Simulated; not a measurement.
**Na3Cl: single points about a listed cell**

A set of self-consistent runs on Na3Cl under further strains and shifts, swapped elements, other functionals, to map its energy surface near the listed cell.

Method: DFT PBE, scalar-relativistic, plane waves, PAW.

## (1) The system as given

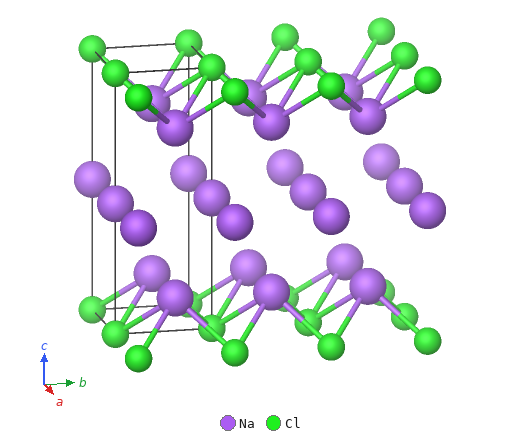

The starting structure, seen slightly off an axis (sodium purple, chlorine green). 2×3×1 cells are drawn. Atoms on the faces are drawn again on the opposite ones.

As a file:

```
CELL_PARAMETERS angstrom
3.48642 0.00000 0.00000
0.00000 3.48642 0.00000
0.00000 0.00000 9.48697
ATOMIC_POSITIONS crystal
Na 0.00000 0.00000 0.50000
Na 0.50000 0.50000 0.82567
Na 0.50000 0.50000 0.17433
Cl 0.00000 0.00000 0.00000
```

The structure comes from the Materials Project (structure only).

## (2) A distortion of lower symmetry

What differs from the listed cell: strain xx, yy, zz, yz, xz, xy = +0.4, +0.4, -4.6, -4.0, +4.0, +1.7 %; atoms moved by 0.06 Å root mean square, at most 0.09 Å.

Input file input.yaml:

```yaml
crystal:
  lattice:
    - [3.5014079403, 0.0604195953, 0.139456654]
    - [0.0604195953, 3.5014079403, -0.139456654]
    - [0.3794786092, -0.3794786092, 9.051228917]
  atoms:
    - { symbol: Na, position: [0.0070324883, -0.0070324883, 0.4938294405] }
    - { symbol: Na, position: [0.4830230374, 0.5169769626, 0.8283193607] }
    - { symbol: Na, position: [0.5030701644, 0.4969298356, 0.1750484722] }
    - { symbol: Cl, position: [0.0068743099, -0.0068743099, 0.0028027266] }
basis:
  ecutwfc: 420
kpoints:
  mp_grid: { grid: [10, 10, 4] }
hamiltonian:
  xc: pbe
scf:
  occupations: { method: gaussian, width: 0.1 }
output:
  forces: true
  stress: true
  eigenvalues: true
```

On the command line:

```bash
dft run input.yaml --threads 1 --pin off --max-ram 1331MiB --backend cpu --events-out ev --progress --plain --runs-dir out
```

What it wrote:

```text
Warning: RAYON_NUM_THREADS=1 ignored (pool sized by the plan → 1); use --threads N
Engine: dft, x86_64-unknown-linux-gnu
Pseudopotentials: kind: paw
Pseudopotential: Na, paw, valence charge 9, recommended cutoff 420 eV (normal), Na.paw
Pseudopotential: Cl, paw, valence charge 7, recommended cutoff 420 eV (normal), Cl.paw
Functional definition: PBE
  parameter kappa = 0.804
  parameter beta = 0.06672455060314922
  exchange = pbe_x(kappa = kappa, mu = beta*pi^2/3)
  correlation = pbe_c(beta = beta)
Crystal: 4 atoms, lattice volume = 110.557 Å³
Basis set: ecut = 420 eV, 2151 PW (Γ), exchange–correlation on 48×48×128 points (8 copies of the dense FFT grid, shifted against one another)
Bands: 21, of which v1, the nominal top of the filled ones, is band 17 counted from 1 (16 counted from 0)
Symmetry: 2 space group operations
Space group: Cm (ITA 8), of the structure as read, at distance tolerance 4.8e-5 Å
k-points: 117 of 400 (time reversal used)
Non-local potential: Na, projectors of the file, l = 0: 3, l = 1: 2, l = 2: 1
Non-local potential: Cl, projectors of the file, l = 0: 2, l = 1: 2, l = 2: 2
PAW form: soft (Blöchl's): semilocal exchange-correlation on the pseudo side does not see the compensation charge
PAW one-centre angular grid: Na, 110 points (default); XC on 64 Gauss nodes
PAW one-centre angular grid: Cl, 110 points (default); XC on 64 Gauss nodes
Initial density: superposition of atomic densities (neutral atoms: chi_scale 0, normalization atom), corrected by the library's trained network
Initial wavefunctions: pseudopotential atomic-orbital guess
Functional: x = pbe(κ = 0.804, μ = 0.2195149727645171), c = pbe(β = 0.06672455060314922)
SCF iter   1: F=—  HF=-5541.767342 eV  |F-HF|=—  |Δ(HF+E_count)|=         —  Δρ=1.37e-3  dr2=1.85e-2  ethr=1.77e-3  ⟨swp⟩=5.7  Hψ=10547  notcnv=0
preconditioner: auto → Kerker (q_TF=auto, 2.242 Å⁻¹)  [metal: Δε(μ)=0.028 eV  Ē_g=6.976 eV  σ=0.100 eV  W_gap=0.16  n_scr=22 (ndim 8)  ℏωp=10.0 eV  f_vac=0.000  D(μ)=1.28/eV (n_scr^D=4)]
SCF iter   2: F=—  HF=-5541.764245 eV  |F-HF|=—  |Δ(HF+E_count)|=   3.10e-3  Δρ=1.07e-3  dr2=1.40e-2  ethr=5.45e-5  ⟨swp⟩=1.6  Hψ=3468  notcnv=0
SCF iter   3: F=—  HF=-5541.762125 eV  |F-HF|=—  |Δ(HF+E_count)|=   2.12e-3  Δρ=9.09e-4  dr2=6.55e-3  ethr=4.12e-5  ⟨swp⟩=1.1  Hψ=2450  notcnv=0  defer=1
SCF iter   4: F=—  HF=-5541.760230 eV  |F-HF|=—  |Δ(HF+E_count)|=   1.89e-3  Δρ=9.20e-4  dr2=1.67e-3  ethr=1.93e-5  ⟨swp⟩=1.7  Hψ=2535  notcnv=0  defer=2
SCF iter   5: F=—  HF=-5541.759804 eV  |F-HF|=—  |Δ(HF+E_count)|=   4.26e-4  Δρ=5.52e-4  dr2=2.90e-4  ethr=4.92e-6  ⟨swp⟩=2.0  Hψ=4413  notcnv=0  defer=2
SCF iter   6: F=—  HF=-5541.759726 eV  |F-HF|=—  |Δ(HF+E_count)|=   7.82e-5  Δρ=1.93e-4  dr2=5.71e-5  ethr=8.52e-7  ⟨swp⟩=2.5  Hψ=4576  notcnv=0  defer=3
SCF iter   7: F=—  HF=-5541.759724 eV  |F-HF|=—  |Δ(HF+E_count)|=   1.52e-6  Δρ=7.40e-5  dr2=5.84e-6  ethr=1.68e-7  ⟨swp⟩=2.0  Hψ=4107  notcnv=0  defer=3
SCF iter   8: F=—  HF=-5541.759723 eV  |F-HF|=—  |Δ(HF+E_count)|=   1.44e-6  Δρ=2.79e-5  dr2=7.32e-7  ethr=1.72e-8  ⟨swp⟩=2.0  Hψ=3973  notcnv=0  defer=3
SCF iter   9: F=—  HF=-5541.759722 eV  |F-HF|=—  |Δ(HF+E_count)|=   1.79e-7  Δρ=6.58e-6  dr2=1.17e-7  ethr=2.15e-9  ⟨swp⟩=2.1  Hψ=3917  notcnv=0  defer=3
SCF iter  10: F=-5541.759722 eV  HF=-5541.759722 eV  |F-HF|=4.18e-9  |Δ(HF+E_count)|=   1.17e-9  Δρ=2.00e-6  dr2=1.19e-8  ethr=2.94e-10  ⟨swp⟩=5.0  Hψ=8152  notcnv=0
SCF 1 converged in 10 iterations: F = -5541.759722 eV  dr2 = 1.19e-8
SCF converged after 10 iterations
Free energy (F): -5541.759722 eV
Harris-Foulkes:  -5541.759722 eV  (|F-HF|=4.18e-9)
Internal energy: -5541.754205 eV  (E = F + TS)
E sigma→0 (E₀):  -5541.756964 eV
Entropy (-TS):   -0.005517 eV (-1.379 meV/atom)
Fermi energy:    3.853975 eV
--- Per-component energies (eV) ---
  E_band       = -716.053286
  E_kinetic    = 524.489385
  E_local      = -4563.741203  (includes V_loc(G=0)·N_el)
  E_nonlocal   = 374.011673
  E_hartree    = 1669.122303
  E_xc         = -224.299125
  E_vxc        = -272.634161  (∫ρ·V_xc dr)
  E_paw        = -1448.755709  (= ΣΔE_a)
  E_vpaw       = -116.424844  (= ΣTr[D̂ρ^β])
  E_aug_tail   = 0.000000  (compensation charges beyond the density's cutoff)
  E_ewald      = -1872.581528
  E_smearing   = -0.005517  (= −TS)
  E_closure    = -0.000000  (closes the sum)
  Σ components = -5541.759722   (vs F -5541.759722, Δ=0.00e0)
--- Forces (eV/Å), atoms counted from 1 ---
  atom   1  Na    -0.02016662     0.02016662     0.07616663
  atom   2  Na     0.13271001    -0.13271001    -0.38116590
  atom   3  Na    -0.03395815     0.03395815     0.25981768
  atom   4  Cl    -0.07858461     0.07858461     0.04517947
  max |Σ_I F_I| component: 2.12e-6 eV/Å
--- Stress (GPa, compression-positive) ---
        1.287598      -0.477494      -0.708686
       -0.477494       1.287598       0.708686
       -0.708686       0.708686       2.623285
  P = ⅓ Tr σ = 1.7328 GPa (17.328 kbar)
--- Band table (eV; the first three rows and the last of 117) ---
  k-point 0: bands = ["-49.8093", "-49.7967", "-49.0895", "-21.7565", "-21.7147", "-21.7140", "-21.7009", "-21.7000", "-21.6992", "-21.0140", "-20.9939", "-20.9938", "-13.5784", "-2.3280", "-0.8498", "-0.7388", "0.9201", "3.3233", "4.7184", "7.2828", "8.6632"]
  k-point 1: bands = ["-49.8093", "-49.7967", "-49.0895", "-21.7566", "-21.7147", "-21.7140", "-21.7008", "-21.7000", "-21.6992", "-21.0141", "-20.9939", "-20.9938", "-13.5784", "-2.3377", "-0.8499", "-0.7388", "1.0801", "2.7919", "5.3607", "7.1200", "8.6687"]
  k-point 2: bands = ["-49.8093", "-49.7967", "-49.0895", "-21.7566", "-21.7147", "-21.7140", "-21.7008", "-21.7000", "-21.6992", "-21.0141", "-20.9939", "-20.9938", "-13.5784", "-2.3472", "-0.8499", "-0.7388", "1.3161", "2.3251", "6.0549", "6.7659", "8.6743"]
  k-point 116: bands = ["-49.8062", "-49.7936", "-49.0865", "-21.7512", "-21.7483", "-21.7400", "-21.7331", "-21.7276", "-21.6939", "-21.0269", "-21.0254", "-21.0056", "-13.0047", "-2.5073", "-2.4514", "-1.3725", "5.8025", "6.1180", "6.7156", "6.9101", "7.7883"]
```

Run time: 11 s. Hardware: 1 thread of an x86-64 CPU, shared host; peak memory 0.7 GiB.

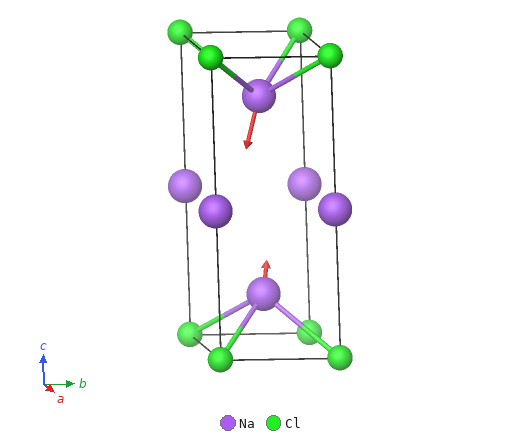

The distorted cell with the forces as red arrows; the longest stands for 0.42 eV/Å.

## (3) A distortion that keeps the symmetry

What differs from the listed cell: strain xx, yy, zz, yz, xz, xy = +3.0, +3.0, +4.5, +0.0, +0.0, +0.0 %; atoms moved by 0.15 Å root mean square, at most 0.21 Å.

Input file input.yaml:

```yaml
crystal:
  lattice:
    - [3.5897885948, 0.0, 0.0]
    - [0.0, 3.5897885948, 0.0]
    - [0.0, 0.0, 9.9105582275]
  atoms:
    - { symbol: Na, position: [0.0, 0.0, 0.5] }
    - { symbol: Na, position: [0.5, 0.5, 0.8033066519] }
    - { symbol: Na, position: [0.5, 0.5, 0.1966933481] }
    - { symbol: Cl, position: [0.0, 0.0, 0.0] }
basis:
  ecutwfc: 420
kpoints:
  mp_grid: { grid: [12, 12, 6] }
hamiltonian:
  xc: pbe
scf:
  occupations: { method: gaussian, width: 0.1 }
output:
  forces: true
  stress: true
  eigenvalues: true
```

On the command line:

```bash
dft run input.yaml --threads 1 --pin off --max-ram 1331MiB --backend cpu --events-out ev --progress --plain --runs-dir out
```

What it wrote:

```text
Warning: RAYON_NUM_THREADS=1 ignored (pool sized by the plan → 1); use --threads N
[... 9 set-up lines as earlier in the session ...]
Crystal: 4 atoms, lattice volume = 127.713 Å³
Basis set: ecut = 420 eV, 2509 PW (Γ), exchange–correlation on 48×48×144 points (8 copies of the dense FFT grid, shifted against one another)
Bands: 21, of which v1, the nominal top of the filled ones, is band 17 counted from 1 (16 counted from 0)
Symmetry: 16 space group operations
Space group: P4/mmm (ITA 123), of the structure as read, at distance tolerance 5.0e-5 Å
k-points: 112 of 864
[... 8 set-up lines as earlier in the session ...]
SCF iter   1: F=—  HF=-5541.737062 eV  |F-HF|=—  |Δ(HF+E_count)|=         —  Δρ=1.02e-3  dr2=1.22e-2  ethr=1.77e-3  ⟨swp⟩=5.8  Hψ=9959  notcnv=0
preconditioner: auto → Kerker (q_TF=auto, 2.188 Å⁻¹)  [metal: Δε(μ)=0.066 eV  Ē_g=5.800 eV  σ=0.100 eV  W_gap=0.33  n_scr=26 (ndim 8)  ℏωp=9.3 eV  f_vac=0.001  D(μ)=1.28/eV (n_scr^D=4)]
SCF iter   2: F=—  HF=-5541.735128 eV  |F-HF|=—  |Δ(HF+E_count)|=   1.93e-3  Δρ=7.92e-4  dr2=9.44e-3  ethr=3.60e-5  ⟨swp⟩=2.0  Hψ=4180  notcnv=0
SCF iter   3: F=—  HF=-5541.734240 eV  |F-HF|=—  |Δ(HF+E_count)|=   8.88e-4  Δρ=7.92e-4  dr2=4.55e-3  ethr=2.78e-5  ⟨swp⟩=1.0  Hψ=2332  notcnv=0
SCF iter   4: F=—  HF=-5541.732951 eV  |F-HF|=—  |Δ(HF+E_count)|=   1.29e-3  Δρ=6.32e-4  dr2=1.15e-3  ethr=1.34e-5  ⟨swp⟩=1.2  Hψ=2347  notcnv=0  defer=1
SCF iter   5: F=—  HF=-5541.732784 eV  |F-HF|=—  |Δ(HF+E_count)|=   1.67e-4  Δρ=5.59e-4  dr2=3.71e-4  ethr=3.40e-6  ⟨swp⟩=2.0  Hψ=4166  notcnv=0  defer=1
SCF iter   6: F=—  HF=-5541.732636 eV  |F-HF|=—  |Δ(HF+E_count)|=   1.47e-4  Δρ=1.12e-4  dr2=6.21e-5  ethr=1.09e-6  ⟨swp⟩=2.1  Hψ=3930  notcnv=0  defer=1
SCF iter   7: F=—  HF=-5541.732752 eV  |F-HF|=—  |Δ(HF+E_count)|=   1.16e-4  Δρ=3.44e-5  dr2=4.30e-6  ethr=1.83e-7  ⟨swp⟩=2.0  Hψ=2888  notcnv=0
SCF iter   8: F=—  HF=-5541.732752 eV  |F-HF|=—  |Δ(HF+E_count)|=   3.43e-7  Δρ=1.92e-5  dr2=5.78e-7  ethr=1.27e-8  ⟨swp⟩=2.0  Hψ=2790  notcnv=0
SCF iter   9: F=-5541.732752 eV  HF=-5541.732752 eV  |F-HF|=9.88e-9  |Δ(HF+E_count)|=   5.09e-8  Δρ=4.79e-6  dr2=2.31e-8  ethr=2.94e-10  ⟨swp⟩=4.3  Hψ=11305  notcnv=0
the search or the solves at the SCF's close seem to have found levels that the self-consistency loop had missed (the run counts 2). By its estimate they hold under 1e-12 electrons; where the run keeps them, the occupations were computed again with them
SCF 1 converged in 9 iterations: F = -5541.732752 eV  dr2 = 2.31e-8
SCF converged after 9 iterations
Free energy (F): -5541.732752 eV
Harris-Foulkes:  -5541.732752 eV  (|F-HF|=9.88e-9)
Internal energy: -5541.726697 eV  (E = F + TS)
E sigma→0 (E₀):  -5541.729725 eV
Entropy (-TS):   -0.006055 eV (-1.514 meV/atom)
Fermi energy:    2.562250 eV
--- Per-component energies (eV) ---
  E_band       = -740.691478
  E_kinetic    = 521.509248
  E_local      = -4572.328150  (includes V_loc(G=0)·N_el)
  E_nonlocal   = 373.444723
  E_hartree    = 1662.025626
  E_xc         = -222.897673
  E_vxc        = -270.750599  (∫ρ·V_xc dr)
  E_paw        = -1448.744858  (= ΣΔE_a)
  E_vpaw       = -116.624930  (= ΣTr[D̂ρ^β])
  E_aug_tail   = -0.000010  (compensation charges beyond the density's cutoff)
  E_ewald      = -1854.735603
  E_smearing   = -0.006055  (= −TS)
  E_closure    = -0.000000  (closes the sum)
  Σ components = -5541.732752   (vs F -5541.732752, Δ=0.00e0)
--- Forces (eV/Å), atoms counted from 1 ---
  atom   1  Na     0.00000000     0.00000000     0.00000000
  atom   2  Na     0.00000000     0.00000000     0.48042658
  atom   3  Na     0.00000000     0.00000000    -0.48042658
  atom   4  Cl    -0.00000000    -0.00000000     0.00000000
  max |Σ_I F_I| component: 1.97e-31 eV/Å
--- Stress (GPa, compression-positive) ---
       -0.451056       0.000000       0.000000
        0.000000      -0.451056       0.000000
        0.000000       0.000000      -2.206357
  P = ⅓ Tr σ = -1.0362 GPa (-10.362 kbar)
--- Band table (eV; the first three rows and the last of 112) ---
  k-point 0: bands = ["-50.7161", "-50.7160", "-50.4089", "-22.6278", "-22.6278", "-22.6273", "-22.6273", "-22.6151", "-22.6089", "-22.3287", "-22.3169", "-22.3169", "-13.1725", "-2.1642", "-0.4478", "-0.4478", "-0.1820", "1.9168", "3.4457", "6.6754", "7.7818"]
  k-point 1: bands = ["-50.7161", "-50.7160", "-50.4089", "-22.6278", "-22.6278", "-22.6273", "-22.6273", "-22.6151", "-22.6088", "-22.3287", "-22.3169", "-22.3169", "-13.1725", "-2.1718", "-0.4478", "-0.4478", "-0.1191", "1.7050", "3.7326", "6.3875", "7.9446"]
  k-point 2: bands = ["-50.7161", "-50.7160", "-50.4089", "-22.6278", "-22.6278", "-22.6273", "-22.6273", "-22.6152", "-22.6087", "-22.3287", "-22.3169", "-22.3169", "-13.1725", "-2.1866", "-0.4478", "-0.4478", "0.0331", "1.3444", "4.3354", "5.7906", "8.1769"]
  k-point 111: bands = ["-50.7140", "-50.7139", "-50.4067", "-22.6519", "-22.6519", "-22.6511", "-22.6511", "-22.6083", "-22.6033", "-22.3417", "-22.3417", "-22.3233", "-12.7032", "-1.9262", "-1.9262", "-1.1979", "5.1461", "5.1461", "5.5848", "5.8983", "6.4167"]
```

Wall time 9.8 s (1 thread of an x86-64 CPU, shared host); peak memory 0.67 GiB.

## (4) Substitution of an element, cell strained: Na → Rb, first probe

Against the listed cell: Rb takes all sites of Na, and lengths are scaled by 1.162 as a first guess of the size; strain xx, yy, zz, yz, xz, xy = +1.8, +1.8, +1.8, +0.0, +0.0, +0.0 %.

Input file input.yaml:

```yaml
crystal:
  lattice:
    - [4.125920218, 0.0, 0.0]
    - [0.0, 4.125920218, 0.0]
    - [0.0, 0.0, 11.2271334576]
  atoms:
    - { symbol: Rb, position: [0.0, 0.0, 0.5] }
    - { symbol: Rb, position: [0.5, 0.5, 0.82566702] }
    - { symbol: Rb, position: [0.5, 0.5, 0.17433298] }
    - { symbol: Cl, position: [0.0, 0.0, 0.0] }
basis:
  ecutwfc: 420
kpoints:
  mp_grid: { grid: [4, 4, 2] }
hamiltonian:
  xc: pbe
scf:
  occupations: { method: gaussian, width: 0.1 }
output:
  forces: true
  stress: true
  eigenvalues: true
```

On the command line:

```bash
dft run input.yaml --threads 1 --pin off --max-ram 1331MiB --backend cpu --events-out ev --progress --plain --runs-dir out
```

What it wrote:

```text
[... 32 lines left out ...]
SCF 1 converged in 7 iterations: F = -10884.826467 eV  dr2 = 7.95e-9
SCF converged after 7 iterations
Free energy (F): -10884.826467 eV
Harris-Foulkes:  -10884.826467 eV  (|F-HF|=4.76e-9)
Internal energy: -10884.814240 eV  (E = F + TS)
E sigma→0 (E₀):  -10884.820353 eV
Entropy (-TS):   -0.012227 eV (-3.057 meV/atom)
Fermi energy:    4.797249 eV
--- Per-component energies (eV) ---
  E_band       = -309.780041
  E_kinetic    = 737.822868
  E_local      = -2250.020900  (includes V_loc(G=0)·N_el)
  E_nonlocal   = 549.512343
  E_hartree    = 646.417198
  E_xc         = -498.367425
  E_vxc        = -532.063451  (∫ρ·V_xc dr)
  E_paw        = -8513.426365  (= ΣΔE_a)
  E_vpaw       = -107.864903  (= ΣTr[D̂ρ^β])
  E_aug_tail   = 0.000087  (compensation charges beyond the density's cutoff)
  E_ewald      = -1556.752047
  E_smearing   = -0.012227  (= −TS)
  E_closure    = -0.000000  (closes the sum)
  Σ components = -10884.826467   (vs F -10884.826467, Δ=0.00e0)
--- Forces (eV/Å), atoms counted from 1 ---
  atom   1  Rb    -0.00000000     0.00000000     0.00000000
  atom   2  Rb    -0.00000000     0.00000000     0.24942555
  atom   3  Rb     0.00000000     0.00000000    -0.24942555
  atom   4  Cl     0.00000000     0.00000000     0.00000000
  max |Σ_I F_I| component: 4.20e-26 eV/Å
--- Stress (GPa, compression-positive) ---
        1.203064      -0.000000      -0.000000
       -0.000000       1.203064       0.000000
       -0.000000       0.000000       1.745123
  P = ⅓ Tr σ = 1.3838 GPa (13.838 kbar)
--- Band table (eV; the first three rows and the last of 12) ---
  k-point 0: bands = ["-24.2196", "-24.2014", "-24.1095", "-11.7639", "-8.3783", "-8.3075", "-8.1911", "-8.1911", "-8.1550", "-8.1550", "-8.1249", "-8.0850", "-8.0850", "-0.3407", "0.3174", "0.3174", "2.5906", "4.4278", "4.9394", "6.7087", "7.1210"]
  k-point 1: bands = ["-24.2193", "-24.2018", "-24.1094", "-11.7639", "-8.4166", "-8.2171", "-8.1882", "-8.1882", "-8.1772", "-8.1593", "-8.1593", "-8.0836", "-8.0836", "-0.3482", "0.3174", "0.3174", "2.7873", "3.7755", "5.6676", "6.8905", "6.9477"]
  k-point 2: bands = ["-24.2097", "-24.1922", "-24.1001", "-11.7343", "-8.4292", "-8.3427", "-8.3018", "-8.2493", "-8.2389", "-8.1707", "-8.1397", "-8.1256", "-8.0711", "-0.1630", "-0.1563", "0.3311", "3.3266", "4.6875", "5.7788", "6.5863", "7.1381"]
  k-point 11: bands = ["-24.1814", "-24.1650", "-24.0722", "-11.5898", "-8.4808", "-8.4808", "-8.4428", "-8.4428", "-8.3695", "-8.3574", "-8.3574", "-8.1408", "-8.1342", "-0.3801", "-0.3801", "-0.1065", "5.3544", "6.2750", "6.4398", "6.4398", "6.4920"]
```

It took 1.7 s on 1 thread of an x86-64 CPU, shared host; peak memory 0.54 GiB.

[end of part 1 of 2]
